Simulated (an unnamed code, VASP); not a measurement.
## BiTeI in two plane-wave programs

Aim: how closely do two programs agree when they are given the same cell, functional and k mesh? The cell comes out of the VASP series on this material, whose earlier steps may have relaxed, scaled or displaced it; both programs get it as it stands.

Program: the unnamed code. Level of theory: plane waves, with VASP 6.6.1 beside it; relaxation of cell and atoms at LDA and relaxation of cell and atoms at PBEsol with D4. Results are calculated unless marked as measured.

**1. Set-up**

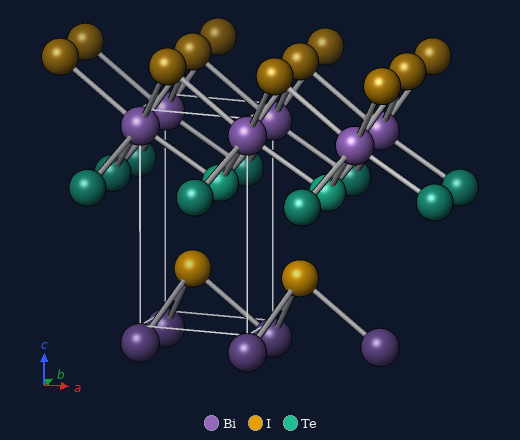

The starting structure, seen slightly off an axis (bismuth purple, iodine orange, tellurium teal). 2×1×1 cells are drawn. Some periodic images of atoms are drawn too.

Structure file:

```
Bi I Te
1.0
     4.30547    0.00000    0.00000
    -2.15273    3.72865    0.00000
     0.00000    0.00000    6.66813
Bi I Te
1 1 1
Direct
  0.00000 0.00000 0.92076
  0.33333 0.66667 0.23267
  0.66667 0.33333 0.66588
```

**2. VASP: relaxation of cell and atoms, LDA**

The relaxed volume is the usual yardstick between codes: its relative difference is about their pressure difference at one cell divided by the bulk modulus.

Lines of VASP's logs that name or quote its potential files are left out.

INCAR reads:

```
SYSTEM = BiTeI
PREC = Accurate
ENCUT = 450
EDIFF = 1E-06
NELM = 100
ISMEAR = 0
SIGMA = 0.03
LREAL = .FALSE.
ALGO = Normal
GGA = CA
NBANDS = 20
LORBIT = 11
LWAVE = .FALSE.
LCHARG = .FALSE.
KPAR = 2
IBRION = 2
NSW = 50
ISIF = 3
EDIFFG = -0.004
```

POSCAR reads:

```
BiTeI
1.0
    4.3054696980      0.0000000000      0.0000000000
   -2.1527348490      3.7286461337      0.0000000000
    0.0000000000      0.0000000000      6.6681283276
Bi I Te
1 1 1
Direct
    0.0000000000      0.0000000000      0.9207565093
    0.3333333333      0.6666666667      0.2326671590
    0.6666666667      0.3333333333      0.6658763217
```

KPOINTS reads:

```
Automatic mesh
0
Gamma
6 6 4
0 0 0
```

PAW data sets: Bi_d, I and Te (LDA family, release 64).

Started as:

```sh
> mpirun -np 2 vasp_std
```

Numbers of over 12 decimals in the logs are rounded to 6 here.

The log of the run:

```text
[banner, memory and clock lines left out]
running    2 mpi-ranks, on    1 nodes
 distrk:  each k-point on    1 cores,    2 groups
 distr:  one band on    1 cores,    1 groups

 POSCAR found type information on POSCAR BiI Te
 POSCAR found :  3 types and       3 ions
 LDA part: xc-table for (Slater(with rela. corr.)+CA(PZ))
 , standard interpolation
 POSCAR, INCAR and KPOINTS ok, starting setup
 FFT: planning ... GRIDC
 FFT: planning ... GRID_SOFT
 FFT: planning ... GRID
 WAVECAR not read
 entering main loop
       N       E                     dE             d eps       ncg     rms          rms(c)
DAV:   1     0.202971745128E+03    0.20297E+03   -0.11014E+04   960   0.122E+03
DAV:   2     0.679288502132E+01   -0.19618E+03   -0.18988E+03  1052   0.300E+02
DAV:   3    -0.109504246215E+02   -0.17743E+02   -0.17502E+02  1160   0.981E+01
DAV:   4    -0.115457550784E+02   -0.59533E+00   -0.59468E+00  1212   0.203E+01
DAV:   5    -0.115625659477E+02   -0.16811E-01   -0.16810E-01  1248   0.310E+00    0.561E+00
DAV:   6    -0.113844636927E+02    0.17810E+00   -0.61760E-01  1252   0.440E+00    0.400E+00
DAV:   7    -0.113769557007E+02    0.75080E-02   -0.10620E-01  1136   0.151E+00    0.135E+00
DAV:   8    -0.113759608877E+02    0.99481E-03   -0.94584E-03  1100   0.661E-01    0.350E-01
DAV:   9    -0.113758169160E+02    0.14397E-03   -0.12339E-03  1120   0.216E-01    0.121E-01
DAV:  10    -0.113758216732E+02   -0.47572E-05   -0.14304E-04  1104   0.645E-02    0.289E-02
DAV:  11    -0.113758236887E+02   -0.20155E-05   -0.12977E-05  1504   0.209E-02    0.134E-02
DAV:  12    -0.113758239239E+02   -0.23521E-06   -0.60495E-07   672   0.467E-03
   1 F= -.11375824E+02 E0= -.11375824E+02  d E =-.113758E+02
 curvature:   0.00 expect dE= 0.000E+00 dE for cont linesearch  0.000E+00
 trial: gam= 0.00000 g(F)=  0.692E-06 g(S)=  0.944E-08 ort = 0.000E+00 (trialstep = 0.100E+01)
 search vector abs. value=  0.702E-06
 reached required accuracy - stopping structural energy minimisation
```

From OUTCAR (step 2):

```text
ion  position               nearest neighbor table
   1  0.000  0.000  0.921-   3 3.01   3 3.01   3 3.01   2 3.24   2 3.24   2 3.24
   2  0.333  0.667  0.233-   1 3.24   1 3.24   1 3.24
   3  0.667  0.333  0.666-   1 3.01   1 3.01   1 3.01

  LATTYP: Found a hexagonal cell.
 ALAT       =     4.3054696980
 C/A-ratio  =     1.5487574633

 Subroutine GETGRP returns: Found  6 space group operations
 (whereof  6 operations were pure point group operations)

The static configuration has the point symmetry C_3v.

 Found     24 irreducible k-points:

   k-points           NKPTS =     24   k-points in BZ     NKDIM =     24   number of bands    NBANDS=     20

   dimension x,y,z NGX =    30 NGY =   30 NGZ =   48
   dimension x,y,z NGXF=    60 NGYF=   60 NGZF=   96

   ENCUT  =  450.0 eV  33.07 Ry    5.75 a.u.   7.45  7.45 11.53*2*pi/ulx,y,z

   NELECT =      28.0000    total number of electrons

 k-points in reciprocal lattice and weights: Automatic mesh
   0.00000000  0.00000000  0.00000000       0.007
   0.16666667 -0.00000000  0.00000000       0.042
   0.33333333 -0.00000000  0.00000000       0.042
   0.50000000 -0.00000000  0.00000000       0.021
   0.16666667  0.16666667  0.00000000       0.042
   0.33333333  0.16666667  0.00000000       0.083
   0.33333333  0.33333333  0.00000000       0.014
   0.00000000  0.00000000  0.25000000       0.014
   0.16666667 -0.00000000  0.25000000       0.042
[...]
0.33333333  0.16666667  0.50000000       0.083
   0.33333333  0.33333333  0.50000000       0.014

 average (electrostatic) potential at core
       1-106.0492       2 -91.2207       3 -89.7797

 E-fermi :   5.1419

 k-point     1 :       0.0000    0.0000    0.0000
  band No.  band energies     occupation
    ...
     10       3.4509      2.00000
     11       3.4509      2.00000
     12       3.8966      2.00000
     13       3.8966      2.00000
     14       4.0511      2.00000
     15       6.4882      0.00000
     16       6.9516      0.00000
     17       6.9516      0.00000
     18      10.6603      0.00000
     19      11.1856      0.00000
    ...

 k-point     2 :       0.1667   -0.0000    0.0000
  band No.  band energies     occupation
    ...
     10       2.5241      2.00000
     11       2.8518      2.00000
     12       4.1176      2.00000
     13       4.1689      2.00000
     14       4.6215      2.00000
     15       6.4766      0.00000
     16       7.1027      0.00000
     17       7.1206      0.00000
     18      10.1058      0.00000
     19      11.0232      0.00000
    ...

 k-point     3 :       0.3333   -0.0000    0.0000
  band No.  band energies     occupation
    ...
     10       1.5243      2.00000
     11       2.2083      2.00000
     12       3.1053      2.00000
     13       4.0729      2.00000
     14       4.4903      2.00000
     15       6.4485      0.00000
     16       7.2557      0.00000
     17       8.2716      0.00000
     18       9.0952      0.00000
     19      11.9180      0.00000
    ...

  Total        0.0001205      0.0001205      0.0007468      0.0000000      0.0000000      0.0000000
  in kB        0.0018036      0.0018036      0.0111775      0.0000000      0.0000000      0.0000000
  external PRESSURE =       0.0049282 kB  Pullay stress =       0.0000000 kB

  energy-cutoff  :      450.00
  volume of cell :      107.05
      direct lattice vectors                 reciprocal lattice vectors
     4.305469698  0.000000000  0.000000000     0.232262696  0.134096930  0.000000000
    -2.152734849  3.728646134  0.000000000     0.000000000  0.268193860  0.000000000
     0.000000000  0.000000000  6.668128328     0.000000000  0.000000000  0.149967120

 POSITION                                       TOTAL-FORCE (eV/Angst)
 -----------------------------------------------------------------------------------
      0.00000      0.00000      6.13972         0.000000     -0.000000     -0.001851
     -0.00000      2.48576      1.55145        -0.000000      0.000000      0.003071
      2.15273      1.24288      4.44015         0.000000      0.000000     -0.001220
 -----------------------------------------------------------------------------------
    total drift:                               -0.000000     -0.000000     -0.000167

  FREE ENERGIE OF THE ION-ELECTRON SYSTEM (eV)
  ---------------------------------------------------
  free  energy   TOTEN  =       -11.3758239239 eV

  energy  without entropy=      -11.3758239239  energy(sigma->0) =      -11.37582392

 reached required accuracy - stopping structural energy minimisation

 total charge
# of ion       s       p       d       tot
------------------------------------------
    1        1.613   1.132   9.950  12.696
    2        1.527   2.738   0.017   4.283
    3        1.410   1.932   0.026   3.368
--------------------------------------------------
tot          4.551   5.803   9.994  20.347

[... 3 further parts left out ...]
```

CONTCAR:

```
BiTeI
   1.00000000000000
     4.3054696979999996    0.0000000000000000    0.0000000000000000
    -2.1527348489999998    3.7286461336999999    0.0000000000000000
     0.0000000000000000    0.0000000000000000    6.6681283275999998
  Bi              I               Te
     1     1     1
Direct
     0.0000000000000000    0.0000000000000000    0.9207565092999985
     0.3333333332999970    0.6666666667000030    0.2326671590000018
     0.6666666667000030    0.3333333332999970    0.6658763216999972
```

**3. The unnamed code: relaxation of cell and atoms, LDA**

The unnamed code runs on its default PAW (the set named soft_2) files.

The same cell, functional (in two slightly different forms), mesh and smearing now go to the unnamed code, which takes its cutoff from its data sets.

input.yaml reads:

```yaml
crystal:
  lattice:
    - [4.305469698, 0.0, 0.0]
    - [-2.152734849, 3.7286461337, 0.0]
    - [0.0, 0.0, 6.6681283276]
  atoms:
    - { symbol: Bi, position: [0.0, 0.0, 0.9207565093] }
    - { symbol: I, position: [0.3333333333, 0.6666666667, 0.232667159] }
    - { symbol: Te, position: [0.6666666667, 0.3333333333, 0.6658763217] }
hamiltonian:
  xc: lda
  pseudopotentials: { kind: paw }
kpoints:
  mp_grid: { grid: [6, 6, 4] }
scf:
  occupations: { method: gaussian, width: 0.03 }
relax:
  f_tol: 0.01
  max_steps: 60
  cell: { stress_tol: 0.05 }
output:
  forces: true
  stress: true
  write_density: true
  write_potential: true
  elf: true
  volumetric_format: npy
```

Started as:

```sh
> dft run input.yaml --threads 4 --pin off --max-ram 9216MiB --backend cpu --events-out ev --progress --plain --runs-dir out
```

The log of the run:

```text
Engine: dft, aarch64-unknown-linux-gnu
Pseudopotentials: kind: paw
Pseudopotential: Bi, paw, valence charge 15, recommended cutoff 420 eV (normal), Bi.paw
Pseudopotential: I, paw, valence charge 17, recommended cutoff 420 eV (normal), I.paw
Pseudopotential: Te, paw, valence charge 16, recommended cutoff 420 eV (normal), Te.paw
Functional definition: SPW92
  exchange = slater_x
  correlation = pw_c
Crystal: 3 atoms, lattice volume = 107.047 Å³
Basis set: ecut = 420 eV, 2093 PW (Γ)
Bands: 29, of which v1, the nominal top of the filled ones, is band 24 counted from 1 (23 counted from 0)
Symmetry: 6 space group operations
Space group: P3m1 (ITA 156), of the structure as read, at distance tolerance 4.7e-5 Å
k-points: 24 of 144 (time reversal used)
Non-local potential: Bi, projectors of the file, l = 0: 2, l = 1: 2, l = 2: 2, l = 3: 2
Non-local potential: I, projectors of the file, l = 0: 2, l = 1: 2, l = 2: 2, l = 3: 2
Non-local potential: Te, projectors of the file, l = 0: 2, l = 1: 2, l = 2: 2, l = 3: 2
PAW form: soft (Blöchl's): semilocal exchange-correlation on the pseudo side does not see the compensation charge
PAW frozen core: Bi, regenerated for the run's functional, and the local potential with it (the file was generated under x = pbe(κ = 0.804, μ = 0.219515), c = pbe(β = 0.066725))
PAW frozen core: I, regenerated for the run's functional, and the local potential with it (the file was generated under x = pbe(κ = 0.804, μ = 0.219515), c = pbe(β = 0.066725))
PAW frozen core: Te, regenerated for the run's functional, and the local potential with it (the file was generated under x = pbe(κ = 0.804, μ = 0.219515), c = pbe(β = 0.066725))
PAW one-centre angular grid: Bi, 590 points (default); XC on 64 Gauss nodes
PAW one-centre angular grid: I, 590 points (default); XC on 64 Gauss nodes
PAW one-centre angular grid: Te, 590 points (default); XC on 64 Gauss nodes
Initial density: superposition of atomic densities (neutral atoms: chi_scale 0, normalization atom), corrected by the library's trained network
Initial wavefunctions: pseudopotential atomic-orbital guess
Functional: x = slater, c = lda
SCF iter   1: F=—  HF=-26269.918381 eV  |F-HF|=—  |Δ(HF+E_count)|=         —  Δρ=4.02e-3  dr2=1.01e-2  ethr=1.77e-3  ⟨swp⟩=8.2  Hψ=3558  notcnv=0
preconditioner: auto → Resta (q_TF=auto, 2.387 Å⁻¹)  ε∞=3.8  [insulator: Δε(μ)=0.993 eV  Ē_g=9.053 eV  σ=0.030 eV  W_gap=1.00  n_scr=22 (ndim 8)  ℏωp=15.2 eV  f_vac=0.034  D(μ)=0.00/eV (n_scr^D=0)  ε∞_Penn≈3.8]
SCF iter   2: F=—  HF=-26269.914662 eV  |F-HF|=—  |Δ(HF+E_count)|=   3.72e-3  Δρ=2.17e-3  dr2=2.31e-3  ethr=2.10e-5  ⟨swp⟩=2.2  Hψ=1419  notcnv=0  defer=19
SCF iter   3: F=—  HF=-26269.914304 eV  |F-HF|=—  |Δ(HF+E_count)|=   3.59e-4  Δρ=3.90e-4  dr2=2.49e-4  ethr=4.81e-6  ⟨swp⟩=2.8  Hψ=1311  notcnv=0  defer=19
SCF iter   4: F=—  HF=-26269.914261 eV  |F-HF|=—  |Δ(HF+E_count)|=   4.31e-5  Δρ=1.28e-4  dr2=2.05e-5  ethr=5.18e-7  ⟨swp⟩=2.1  Hψ=890  notcnv=0  defer=19
SCF iter   5: F=—  HF=-26269.914261 eV  |F-HF|=—  |Δ(HF+E_count)|=   1.36e-7  Δρ=2.98e-5  dr2=1.27e-6  ethr=4.28e-8  ⟨swp⟩=2.5  Hψ=1126  notcnv=0  defer=19
SCF iter   6: F=—  HF=-26269.914261 eV  |F-HF|=—  |Δ(HF+E_count)|=   6.54e-8  Δρ=9.68e-6  dr2=1.54e-7  ethr=2.65e-9  ⟨swp⟩=2.0  Hψ=1128  notcnv=0  defer=19
SCF iter   7: F=-26269.914261 eV  HF=-26269.914261 eV  |F-HF|=5.11e-9  |Δ(HF+E_count)|=   4.54e-8  Δρ=2.66e-6  dr2=2.31e-8  ethr=2.08e-10  ⟨swp⟩=9.2  Hψ=4763  notcnv=0
SCF 1 converged in 7 iterations: F = -26269.914261 eV  dr2 = 2.31e-8
  greatest PAW one-centre occupation: 1.000 electrons in one spin orbital (limit 2), on the I atom at site 1 (counted from 0), in its partial waves of l = 2
relax step   1: F+E_penalty+E_count = -26269.91426066 eV  Δ(F+E_penalty+E_count) = +0.000e0 eV  max|allowed force component| = 3.853e-2 eV/Å  Δτ_max = 0.0000 Å  P = -0.133 GPa  Ω = 107.047 Å³  (7 SCF iters, dr2 threshold 1.00e-7 eV, accepted)
[...]
relax step   2: F+E_penalty+E_count = -26269.91431801 eV  Δ(F+E_penalty+E_count) = -5.735e-5 eV  max|allowed force component| = 4.625e-2 eV/Å  Δτ_max = 0.0054 Å  P = +0.104 GPa  Ω = 106.707 Å³  energy of the carried Pulay correction = +6.643e-5 eV  (4 SCF iters, dr2 threshold 9.28e-8 eV, rejected (line search))
[...]
relax step   3: F+E_penalty+E_count = -26269.91445974 eV  Δ(F+E_penalty+E_count) = -1.991e-4 eV  max|allowed force component| = 1.297e-3 eV/Å  Δτ_max = 0.0022 Å  P = -0.008 GPa  Ω = 106.843 Å³  energy of the carried Pulay correction = +3.997e-5 eV  (7 SCF iters, accepted)
[...]
relax step   4: F+E_penalty+E_count = -26269.91440266 eV  Δ(F+E_penalty+E_count) = +5.709e-5 eV  max|allowed force component| = 1.294e-3 eV/Å  Δτ_max = 0.0000 Å  P = -0.008 GPa  Ω = 106.843 Å³  stress off target by 9.00e-3 GPa  SCF on the basis re-selected at this cell (its energy is not comparable with the rows above)  (4 SCF iters)
basis re-selected at this cell: Δ(F+E_penalty+E_count) = +5.709e-5 eV, ΔP = +0.000 GPa vs the last step (what re-selecting the basis moved, of the pressure what is left beyond the Pulay correction that the steps carried, after the strain that the cell walked since its last selection, with what the two solves' SCF thresholds leave and, on support functions, any second-order correction that the steps lacked; it is no m [...]
SCF converged after 4 iterations
Free energy (F): -26269.914403 eV
Harris-Foulkes:  -26269.914403 eV  (|F-HF|=0.00e0)
Internal energy: -26269.914403 eV  (E = F + TS)
E sigma→0 (E₀):  -26269.914403 eV
Fermi energy:    8.281849 eV
--- Per-component energies (eV) ---
  E_band       = -756.293264
  E_kinetic    = 674.602115
  E_local      = -4832.125824  (includes V_loc(G=0)·N_el)
  E_nonlocal   = 174.154666
  E_hartree    = 2348.073450
  E_xc         = -402.833753
  E_vxc        = -379.511344  (∫ρ·V_xc dr)
  E_paw        = -19521.520228  (= ΣΔE_a)
  E_vpaw       = -1089.559298  (= ΣTr[D̂ρ^β])
  E_aug_tail   = -0.000648  (compensation charges beyond the density's cutoff)
  E_ewald      = -4711.719172
  E_core_change = 1.454991  (= ΣΔE_core)
  E_smearing   = -0.000000  (= −TS)
  E_closure    = -0.000000  (closes the sum)
  Σ components = -26269.914403   (vs F -26269.914403, Δ=0.00e0)
--- Forces (eV/Å), atoms counted from 1 ---
  atom   1  Bi    -0.00000000    -0.00000000    -0.00129393
  atom   2  I     -0.00000000     0.00000000     0.00039925
  atom   3  Te     0.00000000     0.00000000     0.00089471
  max |Σ_I F_I| component: 3.19e-8 eV/Å
--- Stress (GPa, compression-positive) ---
       -0.008997      -0.000000       0.000000
       -0.000000      -0.008997      -0.000000
        0.000000      -0.000000      -0.007279
  P = ⅓ Tr σ = -0.0084 GPa (-0.084 kbar)
--- Band table (eV; the first three rows and the last of 24) ---
  k-point 0: bands = [... 20 lower, 6.2877, 6.7295, 6.7295, 6.8710, 9.3307, 9.7904, 9.7904, 13.5190, ... 1 higher]
  k-point 1: bands = [... 20 lower, 6.2022, 6.8925, 6.8925, 7.3488, 9.0921, 9.5981, 9.5981, 13.1817, ... 1 higher]
  k-point 2: bands = [... 20 lower, 6.1440, 7.0382, 7.0382, 7.7746, 8.7891, 9.4055, 9.4055, 12.8886, ... 1 higher]
  k-point 23: bands = [... 20 lower, 3.7723, 6.7114, 6.9525, 7.2674, 9.4773, 10.0040, 10.4495, 14.3019, ... 1 higher]
--- Relaxed structure (3 steps of the walk, 2 accepted, 1 SCFs on fresh bases) ---
  F+E_penalty+E_count = -26269.91440266 eV   max|allowed force component| = 1.294e-3 eV/Å   (the final SCF, on the basis selected at the relaxed cell)
  cell:  # Å, volume = 106.8425 Å³
    - [4.302625, 0.0, 0]
    - [-2.151313, 3.726183, -1.729636879839683e-19]
    - [0, -3.09319797625523e-19, 6.664175]
  atoms:
    - { symbol: Bi, position: [0, 0, 0.920553] }
    - { symbol: I, position: [0.333333, 0.666667, 0.232537] }
    - { symbol: Te, position: [0.666667, 0.333333, 0.666209] }
```

Wall time 14 s (4 threads of Arm Neoverse N1, shared host); peak memory 0.43 GiB.

**4. Side by side**

Known differences besides the PAW data sets themselves: the two LDA forms differ slightly; both relaxations stop at a tolerance, which leaves soft axes loose, and VASP keeps its plane-wave basis; the data sets hold 48 valence electrons in the unnamed code (default PAW (the set named soft_2) files) and 28 in VASP; the cutoff is 420 eV in the unnamed code and 450 eV in VASP; the unnamed code makes its cores anew for this functional, VASP keeps those of its LDA data sets; the unnamed code adds a Pulay correction to the stress that steers its cell, VASP none. Total energies have different zeros and are not compared.

Both answers:

| quantity | unnamed code | VASP | difference |
| --- | --- | --- | --- |
| volume (Å³) | 106.84 | 107.05 | -0.19 % |
| edge a after relaxation, in the typed setting (Å) | 4.303 | 4.306 | -0.07 % |
| edge c after relaxation, in the typed setting (Å) | 6.664 | 6.668 | -0.06 % |

The walks stopped with -0.01 GPa left in the unnamed code and 0.00 GPa in VASP; each walk ends within a tolerance, so the volume difference is uncertain by about these residues over the bulk modulus, most in soft cells.

(Part 1 of 2 ends here.)

[Lines on the potential files, build, host, timing and source positions are cut from VASP's logs without a mark.]

[Logs are printed without paths, hosts, clocks, repeated set-up lines and the standing remarks that a program may print on its own settings, such as how far it seeks lower states.]

[Hosts, paths, dates, database ids (printed as entryN), source tags and the programs' standing remarks are cut or masked in the printed files.]
